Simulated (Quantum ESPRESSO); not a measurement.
## Sn K-edge XANES of Sn (Fd-3m)

Aim: the near-edge shape at the Sn K edge of Sn (Fd-3m), and what the core hole does to it.

Method: X-ray absorption near-edge structure, plane-wave PAW PBE, one-electron final states by a Lanczos continued fraction, in Quantum ESPRESSO 7.5.

The database entry behind the starting cell differs from later determinations by our own check (about 0.3 % short, nanocrystals), so it need not match the best structure at ambient conditions.

### Step 1. Starting point

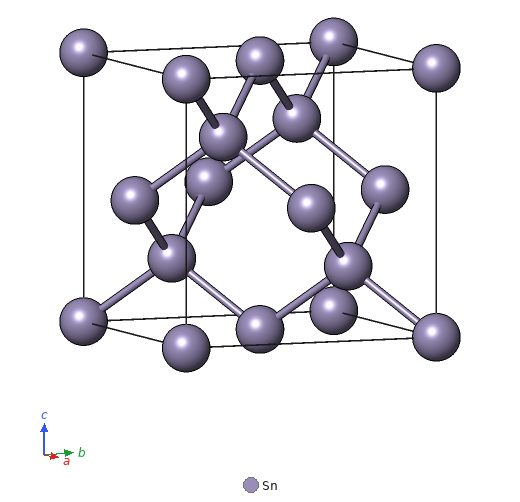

The cell as given, slightly off an axis (tin purple). This picture shows the conventional cell, with its axes. Bonds to atoms that aren't drawn are left out. Some periodic images of atoms are drawn too.

### Step 2. Ground state of the crystal

The ground state comes first: it tells whether the system has a gap, which decides how the excited electron is treated.

The PAW data sets are made with ld1.x, with reconstruction data.

scf.in

```
&control
   calculation='scf', prefix='x', pseudo_dir='../pp', outdir='tmp', tprnfor=.true.
/
&system
   ibrav=0, nat=2, ntyp=2, nbnd=18
   ecutwfc=48, ecutrho=280
   occupations='smearing', smearing='mv', degauss=0.015
/
&electrons
   conv_thr=2.0e-08, electron_maxstep=120
   mixing_beta=0.5
/
ATOMIC_SPECIES
Sn3 1.0 Sn.pbe-dn-kjpaw.UPF
Sn 1.0 Sn.pbe-dn-kjpaw.UPF
CELL_PARAMETERS angstrom
  0.00000000 3.23334280 3.23334280
  3.23334280 0.00000000 3.23334280
  3.23334280 3.23334280 0.00000000
ATOMIC_POSITIONS crystal
Sn3  0.75000000 0.75000000 0.75000000
Sn   0.50000000 0.50000000 0.50000000
K_POINTS automatic
7 7 7 0 0 0
```

On the command line:

```
OMP_NUM_THREADS=1 mpirun --oversubscribe --bind-to none -np 4 pw.x -nk 4 -in scf.in > scf.out
```

The log of the run:

```text
     [... banner and references ...]
using ibrav=0 with symmetry is DISCOURAGED, use correct ibrav instead

     G-vector sticks info
     --------------------

     Using Slab Decomposition

     bravais-lattice index     =            0
     lattice parameter (alat)  =       8.6410  a.u.
     unit-cell volume          =     456.2279 (a.u.)^3
     number of atoms/cell      =            2
     number of atomic types    =            2
     number of electrons       =        28.00
     number of Kohn-Sham states=           18
     kinetic-energy cutoff     =      48.0000  Ry
     charge density cutoff     =     280.0000  Ry
     scf convergence threshold =      2.0E-08
     mixing beta               =       0.5000
     number of iterations used =            8  plain     mixing
     Exchange-correlation= SLA  PW   PBX  PBC
                           (   1   4   3   4   0   0   0)

     celldm(1)=   8.641032  celldm(2)=   0.000000  celldm(3)=   0.000000
     celldm(4)=   0.000000  celldm(5)=   0.000000  celldm(6)=   0.000000

     crystal axes: (cart. coord. in units of alat)
               a(1) = (   0.000000   0.707107   0.707107 )
               a(2) = (   0.707107   0.000000   0.707107 )
               a(3) = (   0.707107   0.707107   0.000000 )

     reciprocal axes: (cart. coord. in units 2 pi/alat)
               b(1) = ( -0.707107  0.707107  0.707107 )
               b(2) = (  0.707107 -0.707107  0.707107 )
               b(3) = (  0.707107  0.707107 -0.707107 )

     PseudoPot. #1 for Sn:     Pseudo is Projector augmented-wave + core cor, Zval = 14.0

     PseudoPot. #2 for Sn:     Pseudo is Projector augmented-wave + core cor, Zval = 14.0

     atomic species   valence    mass     pseudopotential
     Sn3              14.00     1.00000     Sn( 1.00)
     Sn               14.00     1.00000     Sn( 1.00)

     24 Sym. Ops. (no inversion) found

   Cartesian axes

     site n.     atom                  positions (alat units)
         1        Sn3    tau(   1) = (   1.0606602   1.0606602   1.0606602  )
         2        Sn     tau(   2) = (   0.7071068   0.7071068   0.7071068  )

     number of k points=    20  Marzari-Vanderbilt smearing, width (Ry)=  0.0150
                       cart. coord. in units 2pi/alat
        k(    1) = (   0.0000000   0.0000000   0.0000000), wk =   0.0058309
        k(    2) = (   0.1010153   0.1010153  -0.1010153), wk =   0.0466472
        k(    3) = (   0.2020305   0.2020305  -0.2020305), wk =   0.0466472
        k(    4) = (   0.3030458   0.3030458  -0.3030458), wk =   0.0466472
        k(    5) = (   0.2020305  -0.0000000   0.0000000), wk =   0.0349854
[...]
k(   18) = (  -0.2020305  -0.4040610   0.6060915), wk =   0.2798834
        k(   19) = (  -0.1010153  -0.5050763   0.7071068), wk =   0.1399417
        k(   20) = (  -0.0000000  -0.4040610   0.6060915), wk =   0.1399417

     Dense  grid:    35989 G-vectors     FFT dimensions: (  48,  48,  48)

     Smooth grid:    20395 G-vectors     FFT dimensions: (  40,  40,  40)

     Initial potential from superposition of free atoms

     starting charge      27.9972, renormalised to      28.0000
     Starting wfcs are   18 randomized atomic wfcs
     Checking if some PAW data can be deallocated...

     per-process dynamical memory:    56.8 Mb

     Self-consistent Calculation

     iteration #  1     ecut=    48.00 Ry     beta= 0.50
     Davidson diagonalization with overlap
     ethr =  1.00E-02,  avg # of iterations =  3.9

     Threshold (ethr) on eigenvalues was too large:
     Diagonalizing with lowered threshold

     Davidson diagonalization with overlap
     ethr =  7.46E-05,  avg # of iterations =  3.7

     total energy              =    -884.09677985 Ry
     estimated scf accuracy    <       0.02592740 Ry

     iteration #  2     ecut=    48.00 Ry     beta= 0.50
     Davidson diagonalization with overlap
[...]
total energy              =    -884.09703786 Ry
     estimated scf accuracy    <       0.00003668 Ry

     iteration #  4     ecut=    48.00 Ry     beta= 0.50
     Davidson diagonalization with overlap
     ethr =  1.31E-07,  avg # of iterations =  3.2

     total energy              =    -884.09705731 Ry
     estimated scf accuracy    <       0.00001313 Ry

     iteration #  5     ecut=    48.00 Ry     beta= 0.50
     Davidson diagonalization with overlap
     ethr =  4.69E-08,  avg # of iterations =  2.0

     total energy              =    -884.09705954 Ry
     estimated scf accuracy    <       0.00000120 Ry

     iteration #  6     ecut=    48.00 Ry     beta= 0.50
     Davidson diagonalization with overlap
     ethr =  4.28E-09,  avg # of iterations =  2.0

     total energy              =    -884.09705970 Ry
     estimated scf accuracy    <       0.00000004 Ry

     iteration #  7     ecut=    48.00 Ry     beta= 0.50
     Davidson diagonalization with overlap
     ethr =  1.38E-10,  avg # of iterations =  2.5

     End of self-consistent calculation

          k = 0.0000 0.0000 0.0000 (  2637 PWs)   bands (ev):

   -13.6721 -13.6721 -13.6721 -13.6125 -13.6125 -13.2934 -13.2934 -13.2934
   -13.2846 -13.2846  -2.6308   7.4874   8.1344   8.1344   8.1344  10.2157
    10.2157  10.2157

          k = 0.1010 0.1010-0.1010 (  2574 PWs)   bands (ev):

   -13.6858 -13.6858 -13.6671 -13.5931 -13.5931 -13.3201 -13.3201 -13.2997
   -13.2614 -13.2614  -2.4321   5.6192   7.7769   7.7769   8.6713  10.6737
    10.6737  11.1434

          k = 0.2020 0.2020-0.2020 (  2563 PWs)   bands (ev):

   -13.7017 -13.7017 -13.6557 -13.5657 -13.5657 -13.3441 -13.3441 -13.3141
[...]
11.2131  13.1453

          k = 0.3030 0.3030-0.3030 (  2563 PWs)   bands (ev):

[...]
11.2947  13.7865

          k = 0.2020-0.0000 0.0000 (  2585 PWs)   bands (ev):

[...]
11.4315  11.4315

          k = 0.3030 0.1010-0.1010 (  2563 PWs)   bands (ev):

[...]
k = 0.4041 0.2020-0.2020 (  2549 PWs)   bands (ev):

[...]
k =-0.2020-0.4041 0.4041 (  2564 PWs)   bands (ev):

[...]
k =-0.1010-0.3030 0.3030 (  2567 PWs)   bands (ev):

[...]
k =-0.0000-0.2020 0.2020 (  2597 PWs)   bands (ev):

[...]
k = 0.4041-0.0000 0.0000 (  2558 PWs)   bands (ev):

[...]
k = 0.5051 0.1010-0.1010 (  2564 PWs)   bands (ev):

[...]
k =-0.1010-0.5051 0.5051 (  2559 PWs)   bands (ev):

[...]
k = 0.0000-0.4041 0.4041 (  2554 PWs)   bands (ev):

[...]
k = 0.6061-0.0000 0.0000 (  2554 PWs)   bands (ev):

[...]
k =-0.0000-0.6061 0.6061 (  2548 PWs)   bands (ev):

[...]
k = 0.4041 0.2020 0.0000 (  2567 PWs)   bands (ev):

[...]
k =-0.2020-0.4041 0.6061 (  2563 PWs)   bands (ev):

[...]
12.4275  13.5908

          k =-0.1010-0.5051 0.7071 (  2562 PWs)   bands (ev):

[...]
-13.2069 -13.2048  -0.1760   1.2939   5.0878   5.4217   9.9430  10.1940
    13.0078  14.6931

          k =-0.0000-0.4041 0.6061 (  2547 PWs)   bands (ev):

   -13.7473 -13.7343 -13.5628 -13.4931 -13.4748 -13.4413 -13.4356 -13.3808
   -13.2055 -13.1927   0.1044   1.0066   4.6702   5.4915  10.2786  12.0165
    12.6306  12.6332

     the Fermi energy is     7.9671 ev

!    total energy              =    -884.09705972 Ry
     total all-electron energy =    -24709.352638 Ry
     estimated scf accuracy    <          6.3E-09 Ry
     smearing contrib. (-TS)   =       0.00022576 Ry
     internal energy E=F+TS    =    -884.09728547 Ry

     The total energy is F=E-TS. E is the sum of the following terms:
     one-electron contribution =    -145.48812138 Ry
     hartree contribution      =      92.43209273 Ry
     xc contribution           =     -96.32819330 Ry
     ewald contribution        =    -172.79697961 Ry
     one-center paw contrib.   =    -561.91608391 Ry

     convergence has been achieved in   7 iterations

     Forces acting on atoms (cartesian axes, Ry/au):

     atom    1 type  1   force =    -0.00000000    0.00000000    0.00000000
     atom    2 type  2   force =    -0.00000000    0.00000000    0.00000000

     Total force =     0.000000     Total SCF correction =     0.000000

     XML data file, charge density, pseudopotentials, collected wavefunctions

=------------------------------------------------------------------------------=
   JOB DONE.
=------------------------------------------------------------------------------=
```

Run time: 8 s. Hardware: 4 MPI ranks of Intel Xeon Platinum 8488C (Sapphire Rapids), shared host; peak memory 0.1 GiB; 31 s of CPU time.

Absorbing atoms carry a label of their own (element plus a letter or digit), as the spectrum program needs them as separate species.

On this mesh the highest filled and lowest empty levels lie 0.32 eV apart, but the smearing tails reach them, so the set-up went on as for a metal, with the excited electron kept in a neutral cell.

### Step 3. Spectrum without a core hole, Sn atom 1

Without a hole the spectrum is the empty density of states of the right symmetry on the absorber, weighted by matrix elements. It needs only the small cell and serves as the baseline.

The absorber has 4 Sn at 2.80 Å (tetrahedral, site symmetry -43m).

xspectra.in

```
&input_xspectra
   calculation='xanes_dipole', edge='K'
   prefix='x', outdir='tmp', xiabs=1, xe0=7.9671
   xonly_plot=.false., x_save_file='xanes.sav'
   xniter=3000, xcheck_conv=20, xerror=0.005
   xcoordcrys=.false., xepsilon(1)=1, xepsilon(2)=0, xepsilon(3)=0
/
&plot
   xnepoint=501, xemin=-10, xemax=70, terminator=.true., cut_occ_states=.true.
   xgamma=0.4
/
&pseudos
   filecore='../Sn.wfc'
/
&cut_occ
   cut_desmooth=0.1, cut_stepl=0.05, cut_stepu=0.05, cut_ierror=1e-5
/
6 6 6 0 0 0
```

On the command line:

```
OMP_NUM_THREADS=1 mpirun --oversubscribe --bind-to none -np 4 xspectra.x -nk 4 -in xspectra.in > xspectra.out
```

The log of the run:

```text
     [... banner and references ...]
Reading input_file

     calculation: xanes_dipole

     xepsilon  [cartesian coordinates]:   1.000000   0.000000   0.000000

     xonly_plot: FALSE
        => complete calculation: Lanczos + spectrum plot

     filecore (core-wavefunction file): ../Sn.wfc

     main plot parameters:
        cut_occ_states: TRUE
        gamma_mode:  constant
        -> using xgamma [eV]:  0.40
        xemin [eV]: -10.00
        xemax [eV]:  70.00
        xnepoint:  501
        xe0 [eV]:   7.967100 (energy zero read in input file)

[...]
x_save_file name:
     ->  xanes.sav
     x_save_file version:  2

     ... End STEP 1 ...

     ... Begin STEP 2 ...

     The spectrum is calculated using the following parameters:
        xe0 [eV]:    7.9671
        the occupied states are elimintate from the spectrum
        xemin [eV]: -10.00
        xemax [eV]:  70.00
        xnepoint:  501
        constant broadening parameter [eV]:    0.400
        Core level energy [eV]: -0.2920E+05
         (from electron binding energy of neutral atoms in X-ray data booklet)

     Cross-section successfully written in xanes.dat

     ... End STEP 2 ...

                                END JOB XSpectra
```

Wall time 41 s (4 MPI ranks); peak memory 0.09 GiB.

The core hole lives too briefly for so narrow a line (tabulated full width 8.5 eV). The run keeps xgamma small, and the tables are broadened afterwards: Lorentzian half width 4.25 eV (not a setting of the program: the run's 0.4 eV curve was folded afterwards with a further Lorentzian).

The Sn K spectrum, Sn atom 1, no core hole (energy from the energy zero of the input (xe0, at the border of filled and empty states); intensity scaled to a mean of 1 over the first 20 eV; folded afterwards to Lorentzian half width 4.25 eV; the points at xe0, where the cut of filled states can leave a spike, are interpolated):

| E (eV) | intensity |
| --- | --- |
| -2.0 | 0.39 |
| -0.5 | 0.52 |
| 1.0 | 0.67 |
| 2.5 | 0.82 |
| 4.0 | 0.95 |
| 5.5 | 1.03 |
| 7.0 | 1.07 |
| 8.5 | 1.09 |
| 10.0 | 1.08 |
| 11.5 | 1.06 |
| 13.0 | 1.04 |
| 14.5 | 1.03 |
| 16.0 | 1.04 |
| 17.5 | 1.07 |
| 19.0 | 1.11 |
| 20.5 | 1.13 |
| 22.0 | 1.13 |
| 23.5 | 1.13 |
| 25.0 | 1.15 |
| 26.5 | 1.18 |
| 28.0 | 1.20 |
| 29.5 | 1.21 |
| 31.0 | 1.23 |

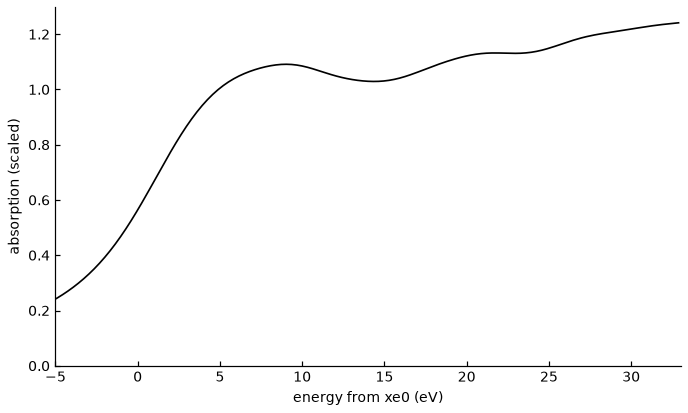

The Sn K edge, Sn atom 1, no core hole: main maxima at 9.0 eV.

Main maxima below 30 eV (height): 9.0 eV (1.09). A K edge sees empty p states on the absorber.

### Step 4. Reference energy of the supercell

The photon energy needs a difference of total energies, so the cell and mesh of the coming hole run are first run without a hole.

scf.in

```
&control
   calculation='scf', prefix='x', pseudo_dir='../pp', outdir='tmp', tprnfor=.true.
/
&system
   ibrav=0, nat=8, ntyp=1, nbnd=69
   ecutwfc=48, ecutrho=280
   occupations='smearing', smearing='mv', degauss=0.015
/
&electrons
   conv_thr=8.0e-08, electron_maxstep=120
   mixing_beta=0.5
/
ATOMIC_SPECIES
Sn 1.0 Sn.pbe-dn-kjpaw.UPF
CELL_PARAMETERS angstrom
  0.00000000 -6.46668560 0.00000000
  -6.46668560 0.00000000 0.00000000
  0.00000000 0.00000000 -6.46668560
ATOMIC_POSITIONS crystal
Sn   0.25000000 0.25000000 0.25000000
Sn   0.75000000 0.25000000 0.75000000
Sn   0.25000000 0.75000000 0.75000000
Sn   0.75000000 0.75000000 0.25000000
Sn   0.50000000 0.50000000 0.50000000
Sn   0.00000000 0.50000000 0.00000000
Sn   0.50000000 0.00000000 0.00000000
Sn   0.00000000 0.00000000 0.50000000
K_POINTS automatic
4 4 4 0 0 0
```

On the command line:

```
OMP_NUM_THREADS=1 mpirun --oversubscribe --bind-to none -np 4 pw.x -nk 4 -in scf.in > scf.out
```

The log of the run:

```text
     [... banner and references ...]
[banner, memory and clock lines left out]
Found identity + ( -0.5000  0.0000 -0.5000) symmetry
     This is a supercell, fractional translations are disabled
     using ibrav=0 with symmetry is DISCOURAGED, use correct ibrav instead

     G-vector sticks info

     bravais-lattice index     =            0
     lattice parameter (alat)  =      12.2203  a.u.
     unit-cell volume          =    1824.9116 (a.u.)^3
[...]
atom    3 type  1   force =    -0.00000780    0.00000780   -0.00000780
[...]
atom    7 type  1   force =    -0.00000000   -0.00000000   -0.00000000
     atom    8 type  1   force =    -0.00000000   -0.00000000   -0.00000000

     Total force =     0.000027     Total SCF correction =     0.000162
     SCF correction compared to forces is large: reduce conv_thr to get better values

     XML data file, charge density, pseudopotentials, collected wavefunctions
[key lines of the parts left out:]
!    total energy              =   -3536.39095868 Ry
the Fermi energy is     8.0129 ev
convergence has been achieved in   7 iterations
```

The job ended after 43 s (4 MPI ranks; peak memory 0.32 GiB; 2.9 min of CPU time).

Reference energy: -1344751.514 eV with the cores included.

### Step 5. The atom with a core hole

The frozen core must hold the hole, so the absorber gets a data set of its own.

Sn.pbe-dn-kjpaw-1sch.ld1.in

```
&input
   title='Sn', zed=50., rel=1, iswitch=3, dft='PBE',
   config='1s1 2s2 2p6 3s2 3p6 3d10 4s2 4p6 5s2 5p3 4d10'
/
&inputp
   file_pseudopw='Sn.pbe-dn-kjpaw-1sch.UPF', author='',
   lpaw=.true.,
   pseudotype=3,
   lloc=-1,
   rcloc=1.9,
   which_augfun='PSQ',
   rmatch_augfun_nc=.true.,
   nlcc=.true.,
   new_core_ps=.true.,
   rcore=1.2,
   tm=.true.,
   zval=15,
   lgipaw_reconstruction=.true., use_paw_as_gipaw=.true.
/
6
5S  1  0  2.00  0.00  1.80  2.00  0.0
5S  1  0  0.00  3.00  1.80  2.00  0.0
5P  2  1  3.00  0.00  2.00  2.30  0.0
5P  2  1  0.00  6.00  2.00  2.30  0.0
4D  3  2  10.00  0.00  1.30  1.60  0.0
4D  3  2  0.00  4.50  1.30  1.60  0.0
```

On the command line:

```
ld1.x < Sn.pbe-dn-kjpaw-1sch.ld1.in > Sn.pbe-dn-kjpaw-1sch.ld1.out
```

The log of the run:

```text
     [... banner and references ...]
PAW data will be used for GIPAW calculation
     --------------------------- All-electron run ----------------------------

     Sn
     scalar relativistic calculation

     atomic number is 50.00
     dft =PBE   lsd =0 sic =0 latt =0  beta=0.20 tr2=1.0E-14
     Exchange-correlation= PBE
                           (   1   4   3   4   0   0   0)
     mesh =1243 r(mesh) = 100.78374 a.u. xmin = -7.00 dx = 0.01250
     1 Ry =  13.60569312 eV, c = 137.03599908

     n l     nl                  e(Ry)          e(Ha)          e(eV)
     1 0     1S 1( 1.00)     -2180.9925     -1090.4963    -29673.9148
     2 0     2S 1( 2.00)      -334.6967      -167.3484     -4553.7811
     2 1     2P 1( 6.00)      -303.7231      -151.8616     -4132.3634
[...]
3 2     3D 1(10.00)       -38.0111       -19.0055      -517.1672
[...]
4 2     4D 1(10.00)        -2.4814        -1.2407       -33.7611

     final scf error:  2.8E-15 reached in  32 iterations

     Etot =  -10198.979280 Ry,   -5099.489640 Ha, -138764.182253 eV

     Ekin =   10573.698347 Ry,    5286.849173 Ha,  143862.494880 eV
     Encl =  -25157.614956 Ry,  -12578.807478 Ha, -342286.788793 eV
     Eh   =    4681.399353 Ry,    2340.699676 Ha,   63693.682983 eV
     Exc  =    -296.462024 Ry,    -148.231012 Ha,   -4033.571323 eV

     normalization and overlap integrals

     s(1S/1S) =  1.000000  <r> =   0.0289  <r2> =    0.0011  r(max) =   0.0188
     s(1S/2S) = -0.013492
     s(1S/3S) = -0.005665
     s(1S/4S) = -0.002541
[...]
s(2S/2S) =  1.000000  <r> =   0.1237  <r2> =    0.0180  r(max) =   0.1041
[...]
s(2P/2P) =  1.000000  <r> =   0.1074  <r2> =    0.0141  r(max) =   0.0832
[...]
Encl =  -25157.614956 Ry,  -12578.807478 Ha, -342286.788793 eV
     Eh   =    4681.399353 Ry,    2340.699676 Ha,   63693.682983 eV
     Exc  =    -296.462024 Ry,    -148.231012 Ha,   -4033.571323 eV

     normalization and overlap integrals

[...]
s(3S/5S) = -0.000332
[...]
s(3P/5P) = -0.000223
     s(3D/3D) =  1.000000  <r> =   0.3052  <r2> =    0.1104  r(max) =   0.2436
     s(3D/4D) = -0.000573
     s(4S/4S) =  1.000000  <r> =   0.7959  <r2> =    0.7164  r(max) =   0.7229
     s(4S/5S) = -0.000207
     s(4P/4P) =  1.000000  <r> =   0.8532  <r2> =    0.8309  r(max) =   0.7599
     s(4P/5P) = -0.000138
     s(5S/5S) =  1.000000  <r> =   2.2435  <r2> =    5.7341  r(max) =   1.9165
     s(5P/5P) =  1.000000  <r> =   2.9180  <r2> =    9.9268  r(max) =   2.3408
     s(4D/4D) =  1.000000  <r> =   1.0285  <r2> =    1.2503  r(max) =   0.8504

     ------------------------ End of All-electron run ------------------------

     ---------------------- Testing the pseudopotential ----------------------

     Sn
     scalar relativistic calculation

     atomic number is 50.00   valence charge is 15.00
     dft = SLA  PW   PBX  PBC   lsd =0 sic =0 latt =0  beta=0.20 tr2=1.0E-14
     mesh =1243 r(mesh) = 100.78374 xmin = -7.00 dx = 0.01250

     n l     nl             e AE (Ry)        e PS (Ry)    De AE-PS (Ry)
     1 0     5S   1( 2.00)       -0.92874       -0.92875        0.00000
     2 1     5P   1( 3.00)       -0.35640       -0.35640        0.00000
     3 2     4D   1(10.00)       -2.48140       -2.48140        0.00000

     eps = 5.6E-15  iter =  3

     Etot =  -10198.979280 Ry,   -5099.489640 Ha, -138764.182253 eV
     Etotps =  -431.942062 Ry,    -215.971031 Ha,   -5876.871145 eV

     Ekin =     295.005785 Ry,     147.502892 Ha,    4013.758174 eV
     Encl =    -570.925597 Ry,    -285.462799 Ha,   -7767.838470 eV
     Ehrt =     140.439769 Ry,      70.219885 Ha,    1910.780405 eV
     Ecxc =    -296.462019 Ry,    -148.231010 Ha,   -4033.571253 eV
     (Ecc =     -24.064214 Ry,     -12.032107 Ha,    -327.410309 eV)

     ---------------------- End of pseudopotential test ----------------------
```

Wall time 1.1 s (1 MPI rank); peak memory 0.13 GiB.

Removing the core electron and adding it to the valence shell costs the free atom 29326.1 eV.

(Continued in part 2 of 4.)

[Banner, clock and machine lines of the logs are left out without a mark of their own.]

[Logs are printed without paths, hosts, clocks, repeated set-up lines and the standing remarks that a program may print on its own settings, such as how far it seeks lower states.]

[Hosts, paths, dates, database ids (printed as entryN), source tags and the programs' standing remarks are cut or masked in the printed files.]

[Lists of maxima count a maximum above −3 eV only where it reaches 4 % of the highest in the window and stands out from its surroundings by 2 % of it (1.5 % where it reaches 55 %); shoulders and weaker maxima are passed over, and of the rest the first, up to two pre-edge ones and the few strongest are named.]
